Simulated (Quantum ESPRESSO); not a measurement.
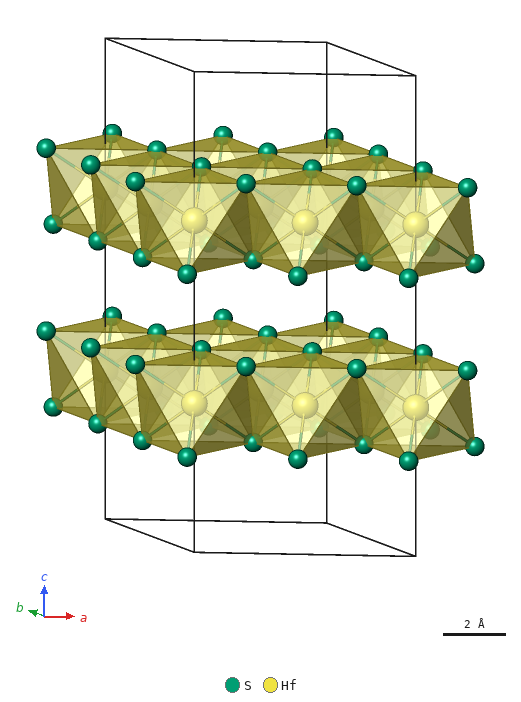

The input geometry (polyhedral view of the 2 × 2 repeat of the cell, with the vacuum cut short, seen slightly off an axis; polyhedra are completed across the faces of the cell). An atom can appear more than once, as a periodic image.

## HfS2: workfunction calculation (part 1 of 2)

The run: workfunction calculation of HfS2 (slab, 6 atoms in the cell). Method and program: Kohn-Sham DFT of a periodic cell, PBE, PseudoDojo 0.4.1 SR PBE standard, no spin polarisation (Quantum ESPRESSO 7.5).

The structure derives from a Materials Project entry.

## Input
```
&CONTROL
  calculation = 'scf'
  prefix = 'pwscf'
  outdir = './tmp'
  pseudo_dir = './pseudo'
  tprnfor = .true.
  disk_io = 'low'
/
&SYSTEM
  ibrav = 0
  celldm(1) = 8
  nat = 6
  ntyp = 2
  ecutwfc = 58
  nbnd = 33
  occupations = 'smearing'
  smearing = 'fd'
  degauss = 0.00367493
/
&ELECTRONS
  conv_thr = 6d-09
  electron_maxstep = 150
  mixing_beta = 0.3
  mixing_mode = 'local-TF'
/
ATOMIC_SPECIES
S     32.0600 S.upf
Hf   178.4900 Hf.upf
CELL_PARAMETERS alat
  0.8597460607214  -0.0000000000000   0.0000000000000
 -0.4298730303656   0.7445619293912   0.0000000000000
  0.0000000000000   0.0000000000000   5.6489509070772
ATOMIC_POSITIONS crystal
S      0.6666666700    0.3333333400    0.3136189836
Hf     0.0000000000    0.0000000000    0.3733907102
S      0.3333333300    0.6666666600    0.4331624368
S      0.6666666700    0.3333333400    0.5668375632
Hf     0.0000000000    0.0000000000    0.6266092898
S      0.3333333300    0.6666666600    0.6863810164
K_POINTS automatic
8 8 1 0 0 0
```

## File pp_density.in
```
&INPUTPP
  prefix = 'pwscf'
  outdir = './tmp'
  filplot = 'density.dat'
  plot_num = 0
/
&PLOT
  nfile = 1
  filepp(1) = 'density.dat'
  iflag = 3
  output_format = 6
  fileout = 'density.cube'
/
```

## File pp_potential.in
```
&INPUTPP
  prefix = 'pwscf'
  outdir = './tmp'
  filplot = 'potential.dat'
  plot_num = 11
/
&PLOT
  nfile = 1
  filepp(1) = 'potential.dat'
  iflag = 3
  output_format = 6
  fileout = 'potential.cube'
/
```

## File pp_elf.in
```
&INPUTPP
  prefix = 'pwscf'
  outdir = './tmp'
  filplot = 'elf.dat'
  plot_num = 8
/
&PLOT
  nfile = 1
  filepp(1) = 'elf.dat'
  iflag = 3
  output_format = 6
  fileout = 'elf.cube'
/
```

Run on 1 thread of Arm Neoverse V1, 112 GiB of memory available, shared host.

Launch command:
```bash
OMP_NUM_THREADS=1 pw.x -in pw.in > pw.out
OMP_NUM_THREADS=1 pp.x -in pp_density.in > pp_density.out
OMP_NUM_THREADS=1 pp.x -in pp_potential.in > pp_potential.out
OMP_NUM_THREADS=1 pp.x -in pp_elf.in > pp_elf.out
```

## Output
```
This program is part of the open-source Quantum ESPRESSO suite
     for quantum simulation of materials; please cite
         "P. Giannozzi et al., J. Phys.:Condens. Matter 21 395502 (2009);
         "P. Giannozzi et al., J. Phys.:Condens. Matter 29 465901 (2017);
         "P. Giannozzi et al., J. Chem. Phys. 152 154105 (2020);
          URL
     in publications or presentations arising from this work. More details at

     Message from routine setup:
     using ibrav=0 with symmetry is DISCOURAGED, use correct ibrav instead

     G-vector sticks info
     --------------------
     sticks:   dense  smooth     PW     G-vecs:    dense   smooth      PW
     Sum         757     757    211               110451   110451   17091

     Using Slab Decomposition

     bravais-lattice index     =            0
     lattice parameter (alat)  =       8.0000  a.u.
     unit-cell volume          =    1851.4363 (a.u.)^3
     number of atoms/cell      =            6
     number of atomic types    =            2
     number of electrons       =        48.00
     number of Kohn-Sham states=           33
     kinetic-energy cutoff     =      58.0000  Ry
     charge density cutoff     =     232.0000  Ry
     scf convergence threshold =      6.0E-09
     mixing beta               =       0.3000
     number of iterations used =            8  local-TF  mixing
     Exchange-correlation= PBE
                           (   1   4   3   4   0   0   0)

     celldm(1)=   8.000000  celldm(2)=   0.000000  celldm(3)=   0.000000
     celldm(4)=   0.000000  celldm(5)=   0.000000  celldm(6)=   0.000000

     crystal axes: (cart. coord. in units of alat)
               a(1) = (   0.859746  -0.000000   0.000000 )
               a(2) = (  -0.429873   0.744562   0.000000 )
               a(3) = (   0.000000   0.000000   5.648951 )

     reciprocal axes: (cart. coord. in units 2 pi/alat)
               b(1) = (  1.163134  0.671536 -0.000000 )
               b(2) = (  0.000000  1.343072 -0.000000 )
               b(3) = ( -0.000000 -0.000000  0.177024 )

     PseudoPot. # 1 for S  read from file:
     S.upf
     Pseudo is Norm-conserving + core correction, Zval =  6.0
     Generated using ONCVPSP code by D. R. Hamann
     Using radial grid of 1146 points,  6 beta functions with:
                l(1) =   0
                l(2) =   0
                l(3) =   1
                l(4) =   1
                l(5) =   2
                l(6) =   2

     PseudoPot. # 2 for Hf read from file:
     Hf.upf
     Pseudo is Norm-conserving + core correction, Zval = 12.0
     Generated using ONCVPSP code by D. R. Hamann
     Using radial grid of 1656 points,  8 beta functions with:
                l(1) =   0
                l(2) =   0
                l(3) =   1
                l(4) =   1
                l(5) =   2
                l(6) =   2
                l(7) =   3
                l(8) =   3

     atomic species   valence    mass     pseudopotential
     S                 6.00    32.06000     S ( 1.00)
     Hf               12.00   178.49000     Hf( 1.00)

     12 Sym. Ops., with inversion, found

   Cartesian axes

     site n.     atom                  positions (alat units)
         1        S      tau(   1) = (   0.4298730   0.2481873   1.7716182  )
         2        Hf     tau(   2) = (   0.0000000   0.0000000   2.1092658  )
         3        S      tau(   3) = (  -0.0000000   0.4963746   2.4469133  )
         4        S      tau(   4) = (   0.4298730   0.2481873   3.2020376  )
         5        Hf     tau(   5) = (   0.0000000   0.0000000   3.5396851  )
         6        S      tau(   6) = (  -0.0000000   0.4963746   3.8773327  )

     number of k points=    10  Fermi-Dirac smearing, width (Ry)=  0.0037
                       cart. coord. in units 2pi/alat
        k(    1) = (   0.0000000   0.0000000   0.0000000), wk =   0.0312500
        k(    2) = (   0.0000000   0.1678840   0.0000000), wk =   0.1875000
        k(    3) = (   0.0000000   0.3357679   0.0000000), wk =   0.1875000
        k(    4) = (   0.0000000   0.5036519   0.0000000), wk =   0.1875000
        k(    5) = (   0.0000000  -0.6715358   0.0000000), wk =   0.0937500
        k(    6) = (   0.1453918   0.2518259   0.0000000), wk =   0.1875000
        k(    7) = (   0.1453918   0.4197099   0.0000000), wk =   0.3750000
        k(    8) = (   0.1453918   0.5875938   0.0000000), wk =   0.3750000
        k(    9) = (   0.2907835   0.5036519   0.0000000), wk =   0.1875000
        k(   10) = (   0.2907835   0.6715358   0.0000000), wk =   0.1875000

     Dense  grid:   110451 G-vectors     FFT dimensions: (  36,  36, 225)

     Initial potential from superposition of free atoms

     starting charge      47.9962, renormalised to      48.0000

     negative rho (up, down):  3.848E-05 0.000E+00
     Starting wfcs are   36 randomized atomic wfcs

     Self-consistent Calculation

     iteration #  1     ecut=    58.00 Ry     beta= 0.30
     Davidson diagonalization with overlap
     ethr =  1.00E-02,  avg # of iterations =  4.0

     Threshold (ethr) on eigenvalues was too large:
     Diagonalizing with lowered threshold

     Davidson diagonalization with overlap
     ethr =  9.56E-04,  avg # of iterations =  1.5

     total energy              =    -314.69375034 Ry
     estimated scf accuracy    <       0.44497000 Ry

     iteration #  2     ecut=    58.00 Ry     beta= 0.30
     Davidson diagonalization with overlap
     ethr =  9.27E-04,  avg # of iterations =  1.1

     total energy              =    -314.59895452 Ry
     estimated scf accuracy    <       0.24131145 Ry

     iteration #  3     ecut=    58.00 Ry     beta= 0.30
     Davidson diagonalization with overlap
     ethr =  5.03E-04,  avg # of iterations =  3.3

     total energy              =    -314.64134423 Ry
     estimated scf accuracy    <       0.01327075 Ry

     iteration #  4     ecut=    58.00 Ry     beta= 0.30
     Davidson diagonalization with overlap
     ethr =  2.76E-05,  avg # of iterations =  7.1

     total energy              =    -314.64204340 Ry
     estimated scf accuracy    <       0.00571728 Ry

     iteration #  5     ecut=    58.00 Ry     beta= 0.30
     Davidson diagonalization with overlap
     ethr =  1.19E-05,  avg # of iterations =  2.3

     total energy              =    -314.64235762 Ry
     estimated scf accuracy    <       0.00157815 Ry

     iteration #  6     ecut=    58.00 Ry     beta= 0.30
     Davidson diagonalization with overlap
     ethr =  3.29E-06,  avg # of iterations =  6.6

     total energy              =    -314.64249619 Ry
     estimated scf accuracy    <       0.00123294 Ry

     iteration #  7     ecut=    58.00 Ry     beta= 0.30
     Davidson diagonalization with overlap
     ethr =  2.57E-06,  avg # of iterations =  3.4

     total energy              =    -314.64260636 Ry
     estimated scf accuracy    <       0.00090990 Ry

     iteration #  8     ecut=    58.00 Ry     beta= 0.30
     Davidson diagonalization with overlap
     ethr =  1.90E-06,  avg # of iterations =  1.0

     negative rho (up, down):  6.862E-05 0.000E+00

     total energy              =    -314.64229695 Ry
     estimated scf accuracy    <       0.00068548 Ry

     iteration #  9     ecut=    58.00 Ry     beta= 0.30
     Davidson diagonalization with overlap
     ethr =  1.43E-06,  avg # of iterations =  2.7

     negative rho (up, down):  2.347E-04 0.000E+00

     total energy              =    -314.64256134 Ry
     estimated scf accuracy    <       0.00044587 Ry

     iteration # 10     ecut=    58.00 Ry     beta= 0.30
     Davidson diagonalization with overlap
     ethr =  9.29E-07,  avg # of iterations =  1.0

     negative rho (up, down):  1.464E-04 0.000E+00

     total energy              =    -314.64246385 Ry
     estimated scf accuracy    <       0.00033809 Ry

     iteration # 11     ecut=    58.00 Ry     beta= 0.30
     Davidson diagonalization with overlap
     ethr =  7.04E-07,  avg # of iterations =  3.9

     negative rho (up, down):  1.164E-04 0.000E+00

     total energy              =    -314.64254224 Ry
     estimated scf accuracy    <       0.00001211 Ry

     iteration # 12     ecut=    58.00 Ry     beta= 0.30
     Davidson diagonalization with overlap
     ethr =  2.52E-08,  avg # of iterations =  4.0

     negative rho (up, down):  5.965E-05 0.000E+00

     total energy              =    -314.64254201 Ry
     estimated scf accuracy    <       0.00002276 Ry

     iteration # 13     ecut=    58.00 Ry     beta= 0.30
     Davidson diagonalization with overlap
     ethr =  2.52E-08,  avg # of iterations =  1.1

     negative rho (up, down):  1.241E-06 0.000E+00

     total energy              =    -314.64253682 Ry
     estimated scf accuracy    <       0.00001444 Ry

     iteration # 14     ecut=    58.00 Ry     beta= 0.30
     Davidson diagonalization with overlap
     ethr =  2.52E-08,  avg # of iterations =  2.4

     negative rho (up, down):  1.373E-06 0.000E+00

     total energy              =    -314.64254058 Ry
     estimated scf accuracy    <       0.00000134 Ry

     iteration # 15     ecut=    58.00 Ry     beta= 0.30
     Davidson diagonalization with overlap
     ethr =  2.80E-09,  avg # of iterations =  2.0

     negative rho (up, down):  1.723E-06 0.000E+00

     total energy              =    -314.64254106 Ry
     estimated scf accuracy    <       0.00000010 Ry

     iteration # 16     ecut=    58.00 Ry     beta= 0.30
     Davidson diagonalization with overlap
     ethr =  1.99E-10,  avg # of iterations =  3.9

     negative rho (up, down):  4.211E-06 0.000E+00

     total energy              =    -314.64254118 Ry
     estimated scf accuracy    <       0.00000024 Ry

     iteration # 17     ecut=    58.00 Ry     beta= 0.30
     Davidson diagonalization with overlap
     ethr =  1.99E-10,  avg # of iterations =  2.1

     negative rho (up, down):  3.927E-06 0.000E+00

     total energy              =    -314.64254119 Ry
     estimated scf accuracy    <       0.00000002 Ry

     iteration # 18     ecut=    58.00 Ry     beta= 0.30
     Davidson diagonalization with overlap
     ethr =  4.22E-11,  avg # of iterations =  2.0

     negative rho (up, down):  2.189E-07 0.000E+00

     total energy              =    -314.64254117 Ry
     estimated scf accuracy    <          6.1E-09 Ry

     iteration # 19     ecut=    58.00 Ry     beta= 0.30
     Davidson diagonalization with overlap
     ethr =  1.26E-11,  avg # of iterations =  3.6

     End of self-consistent calculation

          k = 0.0000 0.0000 0.0000 ( 13843 PWs)   bands (ev):
```

Time and hardware: the Quantum ESPRESSO run behind this took 3.5 min (wall time) on one thread of Arm Neoverse V1. The machine was shared, so the time is rough.
